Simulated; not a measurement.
**GdCo2Ge2: parallel and opposed starts**

A self-consistent run ends on one state, which hangs on the start. Several orders of GdCo2Ge2 are therefore started and their energies compared.

Method: PBEsol with U = 7.8 eV on Gd f; plane-wave spin-polarised DFT, collinear, default PAW files, self-consistent single point.

## (1) The structure

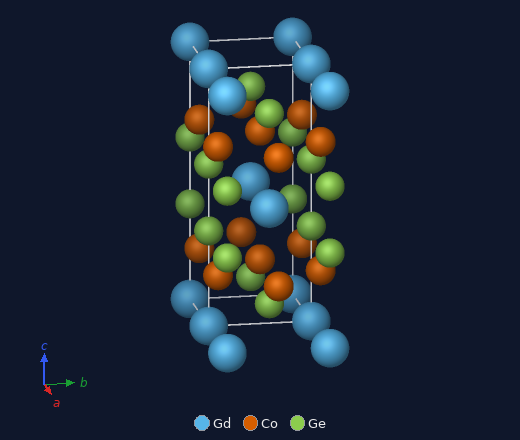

The starting structure, seen slightly off an axis (gadolinium blue, cobalt orange, germanium green). 2×1×1 cells are drawn. This picture shows the conventional cell, with its axes. Some periodic images of atoms are drawn too.

Coordinates:

```cif
data_structure
_symmetry_space_group_name_H-M 'I4/mmm'
_symmetry_Int_Tables_number 139
_cell_length_a 3.9504
_cell_length_b 3.9504
_cell_length_c 10.0919
_cell_angle_alpha 90.000
_cell_angle_beta 90.000
_cell_angle_gamma 90.000
_cell_volume 157.49
loop_
_atom_site_label
_atom_site_type_symbol
_atom_site_symmetry_multiplicity
_atom_site_Wyckoff_symbol
_atom_site_fract_x
_atom_site_fract_y
_atom_site_fract_z
_atom_site_occupancy
Gd1 Gd 2 a 0.00000 0.00000 0.00000 1
Co1 Co 4 d 0.50000 0.00000 0.25000 1
Ge1 Ge 4 e 0.00000 0.00000 0.37005 1
```

## (2) Order 1, typed as ferro +++

A self-consistent run from these starting moments shows which magnetic state they lead to.

All moments start parallel, the simplest order.

input.yaml reads:

```yaml
crystal:
  lattice:
    - [-1.9751901181, 1.9751901181, 5.0459706757]
    - [1.9751901181, -1.9751901181, 5.0459706757]
    - [1.9751901181, 1.9751901181, -5.0459706757]
  atoms:
    - { symbol: Gd, position: [0.0, 0.0, 0.0], spin: 7.0 }
    - { symbol: Co, position: [0.25, 0.75, 0.5], spin: 2.0 }
    - { symbol: Co, position: [0.75, 0.25, 0.5], spin: 2.0 }
    - { symbol: Ge, position: [0.37005277, 0.37005277, 0.0] }
    - { symbol: Ge, position: [0.62994723, 0.62994723, 0.0] }
magnetization:
  spin_polarized: true
kpoints:
  mp_grid: { grid: [16, 16, 16] }
hamiltonian:
  xc: pbesol
  hubbard:
    sites: [{ species: Gd, l: f, u_eff: 7.8 }]
    projectors: ortho-atomic
scf:
  occupations: { method: fermi_dirac, width: 0.05 }
checkpoint:
  write: ground.run
  compress: false
  write_wavefunctions: false
  write_every: 100000
```

The run is started by

```sh
dft run input.yaml --threads 4 --pin off --max-ram 8192MiB --backend cpu --events-out ev --progress --plain --runs-dir out
```

Numbers of over 12 decimals in the logs are rounded to 6 here.

The program printed:

```text
basis.fft_grid_basis auto: the FFT boxes are laid along the combinations [[1, 0, 1], [0, 1, 1], [0, 0, 1]] of the cell's own vectors, 3.950, 3.950 and 5.768 Å long. The dense box has 27×27×40 points. Along the cell's own vectors, as sized, it would have 40×40×40, 2.19 times as many. Of the 16 symmetry operations that the crystal satisfies within crystal.symmetry.tolerance (time reversal apart; of a slab, those that k [...]
Engine: dft, aarch64-unknown-linux-gnu
Pseudopotentials: kind: paw
Pseudopotential: Gd, paw, valence charge 18, recommended cutoff 420 eV (normal), Gd.paw
Pseudopotential: Co, paw, valence charge 17, recommended cutoff 420 eV (normal), Co.paw
Pseudopotential: Ge, paw, valence charge 14, recommended cutoff 420 eV (normal), Ge.paw
Functional definition: PBEsol
  exchange = pbesol_x
  correlation = pbesol_c
Crystal: 5 atoms, lattice volume = 78.745 Å³
Basis set: ecut = 420 eV, 1573 PW (Γ), FFT grids on a1+a3, a2+a3, a3
Bands: 55, of which v1, the nominal top of the filled ones, is band 40 counted from 1 (39 counted from 0)
Symmetry: 16 space group operations
Space group: I4/mmm (ITA 139), of the structure as read, at distance tolerance 4.3e-5 Å
Magnetic group: BNS 139.531 (UNI 1191), of the structure as read, at distance tolerance 4.3e-5 Å
k-points: 349 of 4096
Non-local potential: Gd, projectors of the file, l = 0: 3, l = 1: 2, l = 2: 2, l = 3: 3
Non-local potential: Co, projectors of the file, l = 0: 3, l = 1: 2, l = 2: 3, l = 3: 1
Non-local potential: Ge, projectors of the file, l = 0: 2, l = 1: 2, l = 2: 3, l = 3: 1
PAW form: soft (Blöchl's): semilocal exchange-correlation on the pseudo side does not see the compensation charge
PAW frozen core: Gd, regenerated for the run's functional, and the local potential with it (the file was generated under x = pbe(κ = 0.804, μ = 0.219515), c = pbe(β = 0.066725))
PAW frozen core: Co, regenerated for the run's functional, and the local potential with it (the file was generated under x = pbe(κ = 0.804, μ = 0.219515), c = pbe(β = 0.066725))
PAW frozen core: Ge, regenerated for the run's functional, and the local potential with it (the file was generated under x = pbe(κ = 0.804, μ = 0.219515), c = pbe(β = 0.066725))
PAW one-centre angular grid: Gd, 590 points (default); XC on 64 Gauss nodes
PAW one-centre angular grid: Co, 590 points (default); XC on 64 Gauss nodes
PAW one-centre angular grid: Ge, 590 points (default); XC on 64 Gauss nodes
Initial density: superposition of atomic densities (chi_scale 0.1, normalization cell, long waves kept (reshape's long-wave potential 0.00 eV rms))
Starting moments: Σ|m| = 4 μB on 2 of 5 sites
Initial wavefunctions: pseudopotential atomic-orbital guess
Functional: x = pbesol(κ = 0.804, μ = 0.123457), c = pbesol(β = 0.046)
SCF iter   1: F=—  HF=-27923.352834 eV  |F-HF|=—  |Δ(HF+E_count)|=         —  Δρ=7.87e-2 (↑7.87e-2 ↓3.95e-2)  dr2=3.38e0  dr2_m=1.49e0  M=9.512 μB ∫|m|=9.820 μB  β_m=0.30  ethr=3.10e-3  ⟨swp⟩=5.6  Hψ=137847  notcnv=0  defer=195
preconditioner: auto → Kerker (q_TF=auto, 2.735 Å⁻¹)  [metal: Δε(μ)=0.001 eV  Ē_g=16.029 eV  σ=0.050 eV  W_gap=0.00  n_scr=32 (ndim 8)  ℏωp=32.9 eV  f_vac=0.000  D(μ)=5.50/eV (n_scr^D=60)]
spin=Collinear: Kerker preconditioning applied to the charge; magnetization (m = ρ↑ − ρ↓) channel mixes plain (no charge-response kernel on spin).
SCF iter   2: F=—  HF=-27923.470623 eV  |F-HF|=—  |Δ(HF+E_count)|=   1.18e-1  Δρ=8.18e-2 (↑3.70e-2 ↓8.18e-2)  dr2=2.89e0  dr2_m=2.38e0  M=8.830 μB ∫|m|=9.153 μB  β_m=0.45  ethr=3.10e-3  ⟨swp⟩=2.0  Hψ=59672  notcnv=0
SCF iter   3: F=—  HF=-27923.904869 eV  |F-HF|=—  |Δ(HF+E_count)|=   4.34e-1  Δρ=6.43e-2 (↑6.43e-2 ↓2.12e-2)  dr2=2.12e0  dr2_m=7.85e-1  M=8.871 μB ∫|m|=9.221 μB  β_m=0.14  ethr=3.10e-3  ⟨swp⟩=2.4  Hψ=56829  notcnv=0
SCF iter   4: F=—  HF=-27923.877597 eV  |F-HF|=—  |Δ(HF+E_count)|=   2.73e-2  Δρ=3.43e-2 (↑3.43e-2 ↓3.05e-2)  dr2=2.22e-1  dr2_m=7.10e-1  M=8.465 μB ∫|m|=8.804 μB  β_m=0.45  ethr=2.65e-3  ⟨swp⟩=2.0  Hψ=53937  notcnv=0
SCF iter   5: F=—  HF=-27923.998552 eV  |F-HF|=—  |Δ(HF+E_count)|=   1.21e-1  Δρ=1.82e-2 (↑1.82e-2 ↓1.13e-2)  dr2=3.16e-2  dr2_m=1.55e-1  M=7.818 μB ∫|m|=8.091 μB  β_m=0.72  ethr=2.77e-4  ⟨swp⟩=2.9  Hψ=77565  notcnv=0
SCF iter   6: F=—  HF=-27924.069694 eV  |F-HF|=—  |Δ(HF+E_count)|=   7.11e-2  Δρ=1.64e-2 (↑1.64e-2 ↓4.91e-3)  dr2=3.30e-1  dr2_m=2.85e-2  M=7.486 μB ∫|m|=7.668 μB  β_m=0.85  ethr=3.95e-5  ⟨swp⟩=2.3  Hψ=76164  notcnv=0
SCF iter   7: F=—  HF=-27924.070314 eV  |F-HF|=—  |Δ(HF+E_count)|=   6.19e-4  Δρ=7.31e-3 (↑5.13e-3 ↓7.31e-3)  dr2=1.23e-1  dr2_m=2.00e-3  M=7.253 μB ∫|m|=7.378 μB  β_m=0.71  ethr=3.95e-5  ⟨swp⟩=2.5  Hψ=73945  notcnv=0
SCF iter   8: F=—  HF=-27924.057129 eV  |F-HF|=—  |Δ(HF+E_count)|=   1.32e-2  Δρ=3.71e-3 (↑3.71e-3 ↓2.08e-3)  dr2=1.21e-2  dr2_m=1.40e-3  M=7.242 μB ∫|m|=7.348 μB  β_m=0.85  ethr=3.95e-5  ⟨swp⟩=2.6  Hψ=66674  notcnv=0
SCF iter   9: F=—  HF=-27924.056933 eV  |F-HF|=—  |Δ(HF+E_count)|=   1.96e-4  Δρ=1.89e-3 (↑6.08e-4 ↓1.89e-3)  dr2=2.72e-3  dr2_m=4.57e-4  M=7.296 μB ∫|m|=7.391 μB  β_m=0.93  ethr=1.51e-5  ⟨swp⟩=1.6  Hψ=48181  notcnv=0
SCF iter  10: F=—  HF=-27924.056865 eV  |F-HF|=—  |Δ(HF+E_count)|=   6.77e-5  Δρ=1.13e-3 (↑1.13e-3 ↓5.56e-4)  dr2=2.62e-4  dr2_m=4.72e-4  M=7.280 μB ∫|m|=7.373 μB  β_m=0.84  ethr=3.40e-6  ⟨swp⟩=2.0  Hψ=64511  notcnv=0
[...]
Initial density: handed on by an earlier stage of this run
Starting moments: Σ|m| = 4 μB on 2 of 5 sites; this step starts from the density that it was given
[...]
iteration 1: the SCF starts in the orbital order of the open f shells that the search before it chose, by its bands or by converging an SCF in each of two, with that order's moments; no other order was found more than 0.2 meV higher (one found slightly lower counts as degenerate)
preconditioner: auto → Kerker (q_TF=auto, 2.735 Å⁻¹)  [metal: Δε(μ)=0.000 eV  Ē_g=16.689 eV  σ=0.050 eV  W_gap=0.00  n_scr=32 (ndim 8)  ℏωp=32.9 eV  f_vac=0.000  D(μ)=3.50/eV (n_scr^D=32)]
spin=Collinear: Kerker preconditioning applied to the charge; magnetization (m = ρ↑ − ρ↓) channel mixes plain (no charge-response kernel on spin).
[...]
SCF iter   3: F=—  HF=-27924.058041 eV  |F-HF|=—  |Δ(HF+E_count)|=   1.56e-3  Δρ=2.51e-3 (↑2.51e-3 ↓2.03e-3)  dr2=9.60e-3  dr2_m=4.61e-5  M=7.244 μB ∫|m|=7.337 μB  β_m=0.24  ethr=3.26e-7  ⟨swp⟩=3.0  Hψ=84403  notcnv=0
SCF iter   4: F=—  HF=-27924.057081 eV  |F-HF|=—  |Δ(HF+E_count)|=   9.60e-4  Δρ=2.58e-4 (↑2.58e-4 ↓2.36e-4)  dr2=3.78e-4  dr2_m=2.10e-5  M=7.246 μB ∫|m|=7.337 μB  β_m=0.51  ethr=3.26e-7  ⟨swp⟩=2.0  Hψ=68279  notcnv=0
SCF iter   5: F=—  HF=-27924.057026 eV  |F-HF|=—  |Δ(HF+E_count)|=   5.45e-5  Δρ=4.21e-4 (↑4.21e-4 ↓1.47e-4)  dr2=1.51e-4  dr2_m=1.53e-5  M=7.242 μB ∫|m|=7.333 μB  β_m=0.76  ethr=3.26e-7  ⟨swp⟩=2.0  Hψ=47137  notcnv=0
SCF iter   6: F=—  HF=-27924.057026 eV  |F-HF|=—  |Δ(HF+E_count)|=   5.16e-7  Δρ=1.73e-4 (↑1.73e-4 ↓5.04e-5)  dr2=1.58e-5  dr2_m=7.43e-6  M=7.239 μB ∫|m|=7.330 μB  β_m=0.71  ethr=1.89e-7  ⟨swp⟩=2.5  Hψ=67475  notcnv=0
SCF iter   7: F=—  HF=-27924.057024 eV  |F-HF|=—  |Δ(HF+E_count)|=   1.72e-6  Δρ=1.75e-4 (↑4.38e-5 ↓1.75e-4)  dr2=2.33e-5  dr2_m=3.46e-6  M=7.237 μB ∫|m|=7.328 μB  β_m=0.85  ethr=1.97e-8  ⟨swp⟩=2.0  Hψ=60167  notcnv=0
SCF iter   8: F=—  HF=-27924.057030 eV  |F-HF|=—  |Δ(HF+E_count)|=   6.20e-6  Δρ=2.04e-4 (↑1.20e-4 ↓2.04e-4)  dr2=6.11e-5  dr2_m=1.38e-6  M=7.235 μB ∫|m|=7.327 μB  β_m=0.93  ethr=1.97e-8  ⟨swp⟩=2.0  Hψ=55161  notcnv=0
SCF iter   9: F=—  HF=-27924.057026 eV  |F-HF|=—  |Δ(HF+E_count)|=   4.64e-6  Δρ=5.23e-5 (↑5.23e-5 ↓2.58e-5)  dr2=4.88e-6  dr2_m=1.46e-7  M=7.232 μB ∫|m|=7.324 μB  β_m=0.96  ethr=1.97e-8  ⟨swp⟩=2.4  Hψ=62697  notcnv=0
SCF iter  10: F=—  HF=-27924.057026 eV  |F-HF|=—  |Δ(HF+E_count)|=   1.64e-7  Δρ=3.21e-5 (↑3.21e-5 ↓1.93e-5)  dr2=1.83e-6  dr2_m=3.16e-8  M=7.232 μB ∫|m|=7.324 μB  β_m=0.78  ethr=6.11e-9  ⟨swp⟩=1.0  Hψ=38417  notcnv=0
SCF iter  11: F=—  HF=-27924.057025 eV  |F-HF|=—  |Δ(HF+E_count)|=   1.80e-7  Δρ=4.57e-6 (↑4.57e-6 ↓1.81e-6)  dr2=2.52e-8  dr2_m=1.97e-9  M=7.232 μB ∫|m|=7.324 μB  β_m=0.87  ethr=2.29e-9  ⟨swp⟩=1.1  Hψ=38470  notcnv=0
SCF iter  12: F=-27924.057025 eV  HF=-27924.057025 eV  |F-HF|=7.41e-9  |Δ(HF+E_count)|=   1.64e-9  Δρ=1.97e-6 (↑1.88e-6 ↓1.97e-6)  dr2=8.75e-9  dr2_m=1.85e-11  M=7.231 μB ∫|m|=7.324 μB  ethr=3.15e-11  ⟨swp⟩=1.8  Hψ=101538  notcnv=0
SCF 1 converged in 12 iterations: F = -27924.057025 eV  dr2 = 8.75e-9
  greatest PAW one-centre occupation: 1.001 electrons in one spin orbital (limit 2), on the Co atom at site 2 (counted from 0), in its partial waves of l = 1
SCF converged after 23 iterations (11 of them in the search for the orbital order of the open f shells)
Magnetization: 7.2315 μB (43.6157 up, 36.3843 down)
Absolute magnetization: 7.3283 μB (∫|ρ↑−ρ↓|, with the PAW one-centre terms)
Spin contamination: 0.0404 ħ² per cell (⟨S²⟩ above its minimum at these occupations)
Per-site moments (μB) at R_I (Å): [(7.090623, 1.272920), (0.011720, 0.955832), (0.011720, 0.955832), (-0.00870511, 0.955832), (-0.00870511, 0.955832)]
Free energy (F): -27924.057025 eV
Harris-Foulkes:  -27924.057025 eV  (|F-HF|=7.41e-9)
Internal energy: -27924.027954 eV  (E = F + TS)
E sigma→0 (E₀):  -27924.042490 eV
Entropy (-TS):   -0.029071 eV (-5.814 meV/atom)
Fermi energy:    15.629719 eV
--- Per-component energies (eV) ---
  E_band       = -677.695626
  E_kinetic    = 1545.795414
  E_local      = -12793.641048  (includes V_loc(G=0)·N_el)
  E_nonlocal   = 2046.099542
  E_hartree    = 5531.548792
  E_xc         = -702.275459
  E_vxc        = -797.750481  (∫ρ·V_xc dr)
  E_hubbard    = 0.107831  (on-site DFT+U / exact-exchange correction)
  E_vhub       = -27.141419  (the Hubbard potential's part of the band-sum identity)
  E_paw        = -13273.654855  (= ΣΔE_a)
  E_vpaw       = -1714.147250  (= ΣTr[D̂ρ^β])
  E_aug_tail   = 0.000647  (compensation charges beyond the density's cutoff)
  E_ewald      = -10280.882698
  E_core_change = 2.873882  (= ΣΔE_core)
  E_smearing   = -0.029071  (= −TS)
  E_closure    = 0.000000  (closes the sum)
  Σ components = -27924.057025   (vs F -27924.057025, Δ=0.00e0)
Occupation matrices written to <dir>
```

The job ended after 2.7 min (4 threads of Arm Neoverse V1, shared host; peak memory 2.6 GiB).

The column dr2 measures how far the density is from self-consistency, as an energy; F and HF (Harris–Foulkes) agree once it is small.

Site moment by atom:

| atom | site moment (μB) |
| --- | --- |
| Gd1 | 7.09 |
| Co2 | 0.01 |
| Co3 | 0.01 |
| Ge4 | -0.01 |
| Ge5 | -0.01 |

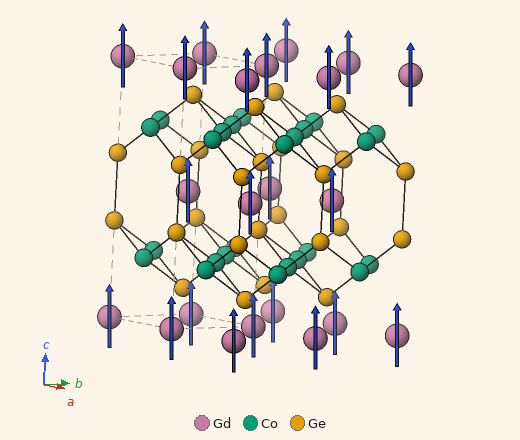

Site moment as arrows, the longest 7.09 μB. Up and down stand for the sign. Arrows give size and sign along the axis of quantisation, drawn up and down the page. 2×2×1 conventional cells are drawn. Some periodic images of atoms are drawn too.

The run ends ferromagnetic, with moments up to 7.09 μB; some typed moments fell under 0.15 μB.

## (3) Start 2: ferri ++−

Opposed moments come next; the k mesh has the same density, so that energies compare.

Edit input.yaml of step 2 so:

```diff
@@ -8,3 +8,3 @@
     - { symbol: Co, position: [0.25, 0.75, 0.5], spin: 2.0 }
-    - { symbol: Co, position: [0.75, 0.25, 0.5], spin: 2.0 }
+    - { symbol: Co, position: [0.75, 0.25, 0.5], spin: -2.0 }
     - { symbol: Ge, position: [0.37005277, 0.37005277, 0.0] }
```

The program printed:

```text
[...]
Crystal: 5 atoms, lattice volume = 78.745 Å³
Basis set: ecut = 420 eV, 1573 PW (Γ), FFT grids on a1+a3, a2+a3, a3
Bands: 55, of which v1, the nominal top of the filled ones, is band 40 counted from 1 (39 counted from 0)
Symmetry: 8 space group operations
[...]
k-points: 349 of 4096 (time reversal used)
[...]
Starting moments: Σ|m| = 4 μB on 2 of 5 sites
[...]
SCF iter   1: F=—  HF=-27923.405625 eV  |F-HF|=—  |Δ(HF+E_count)|=         —  Δρ=7.61e-2 (↑7.19e-2 ↓7.61e-2)  dr2=3.93e0  dr2_m=2.39e0  M=7.057 μB ∫|m|=9.455 μB  β_m=0.30  ethr=3.10e-3  ⟨swp⟩=5.4  Hψ=133053  notcnv=0  defer=511
[...]
SCF iter  14: F=-27924.057025 eV  HF=-27924.057025 eV  |F-HF|=7.44e-9  |Δ(HF+E_count)|=   2.49e-8  Δρ=2.79e-6 (↑1.38e-6 ↓2.79e-6)  dr2=9.29e-9  dr2_m=6.91e-10  M=7.232 μB ∫|m|=7.324 μB  ethr=1.25e-10  ⟨swp⟩=1.1  Hψ=80096  notcnv=0
SCF 1 converged in 14 iterations: F = -27924.057025 eV  dr2 = 9.29e-9
[...]
SCF converged after 26 iterations (12 of them in the search for the orbital order of the open f shells)
Magnetization: 7.2316 μB (43.6158 up, 36.3842 down)
Absolute magnetization: 7.3283 μB (∫|ρ↑−ρ↓|, with the PAW one-centre terms)
[...]
Per-site moments (μB) at R_I (Å): [(7.090624, 1.272920), (0.011734, 0.955832), (0.011769, 0.955832), (-0.0087063, 0.955832), (-0.0087063, 0.955832)]
Free energy (F): -27924.057025 eV
[...]
Internal energy: -27924.027954 eV  (E = F + TS)
E sigma→0 (E₀):  -27924.042490 eV
Entropy (-TS):   -0.029071 eV (-5.814 meV/atom)
Fermi energy:    15.629727 eV
[...]
Occupation matrices written to <dir>
```

Run time: 4.6 min. Hardware: 4 threads; peak memory 2.9 GiB; 18 min of CPU time.

Site moment by atom:

| atom | site moment (μB) |
| --- | --- |
| Gd1 | 7.09 |
| Co2 | 0.01 |
| Co3 | 0.01 |
| Ge4 | -0.01 |
| Ge5 | -0.01 |

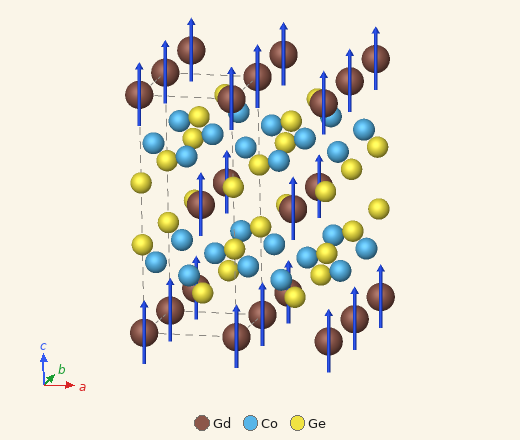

Site moment as arrows, the longest 7.09 μB. Up and down stand for the sign. Arrows give size and sign along the axis of quantisation, drawn up and down the page. 2×2×1 conventional cells are drawn. Some periodic images of atoms are drawn too.

The run ends ferromagnetic, with moments up to 7.09 μB; some typed moments fell under 0.15 μB.

## (4) Run 3 (antiferro q=(0,1/2,0) +−−++−)

Wavevectors q are in fractions of the reciprocal vectors of the first cell as typed.

This order needs a doubled cell of 10 atoms.

input.yaml, the sections that differ from step 3:

```yaml
crystal:
  lattice:
    - [-1.9751901181, 1.9751901181, 5.0459706757]
    - [3.9503802362, -3.9503802362, 10.0919413514]
    - [1.9751901181, 1.9751901181, -5.0459706757]
  atoms:
    - { symbol: Gd, position: [0.0, 0.0, 0.0], spin: 7.0 }
    - { symbol: Gd, position: [0.0, 0.5, 0.0], spin: -7.0 }
    - { symbol: Co, position: [0.25, 0.375, 0.5], spin: -2.0 }
    - { symbol: Co, position: [0.25, 0.875, 0.5], spin: 2.0 }
    - { symbol: Co, position: [0.75, 0.125, 0.5], spin: 2.0 }
    - { symbol: Co, position: [0.75, 0.625, 0.5], spin: -2.0 }
    - { symbol: Ge, position: [0.37005277, 0.185026385, 0.0] }
    - { symbol: Ge, position: [0.37005277, 0.685026385, 0.0] }
    - { symbol: Ge, position: [0.62994723, 0.314973615, 0.0] }
    - { symbol: Ge, position: [0.62994723, 0.814973615, 0.0] }
kpoints:
  mp_grid: { grid: [16, 8, 16] }
# magnetization, hamiltonian, scf, checkpoint: as in step 3
```

The program printed:

```text
basis.fft_grid_basis auto: the FFT boxes are laid along the combinations [[1, 0, 1], [0, 1, 2], [0, 0, 1]] of the cell's own vectors, 3.950, 7.901 and 5.768 Å long. The dense box has 27×54×40 points. Along the cell's own vectors, as sized, it would have 40×80×40, 2.19 times as many. Of the 4 symmetry operations that the crystal satisfies within crystal.symmetry.tolerance (time reversal apart; of a slab, those that ke [...]
Engine: dft, aarch64-unknown-linux-gnu
Pseudopotentials: kind: paw
[...]
with nothing else changed it takes a maximum of at least 8.96 GiB, with nothing to spare, and 9.86 GiB leaves up to a tenth: --max-ram 9.86GiB where that set the maximum, else more of the term that did, and with no share typed, where 9.86 GiB is over 0.88 of the host's memory or its container's limit, a share of 0.88 or more that holds the maximum too (--max-ram-frac F), where one does; The budget is ten elevenths of [...]
```

Elapsed: 31 s, on 4 threads; peak memory 3.2 GiB.

The input was rejected at the start.

The program's message: “Error: memory limit exceeded: the `cold-start seed` phase needs 8.96 GiB against the run's memory maximum of 8.00 GiB; largest carriers: wavefunctions 5.59 GiB, hubbard atomic tables 2.80 GiB, unmodel …”

The program's reason: memory limit exceeded: the `cold-start seed` phase needs 8.96 GiB against the run's memory maximum of 8.00 GiB.

(Part 1 of 2 ends here.)

[Logs and program files are shortened in this print: banners, set-up blocks, solver, clock and traceback lines can be left out without a mark of their own.]

[Logs are printed without paths, hosts, clocks, repeated set-up lines and the standing remarks that a program may print on its own settings, such as how far it seeks lower states.]

[Hosts, paths, dates, database ids (printed as entryN), source tags and the programs' standing remarks are cut or masked in the printed files.]

[Where a cell is said to come from a database of computed structures, the database is the Materials Project.]
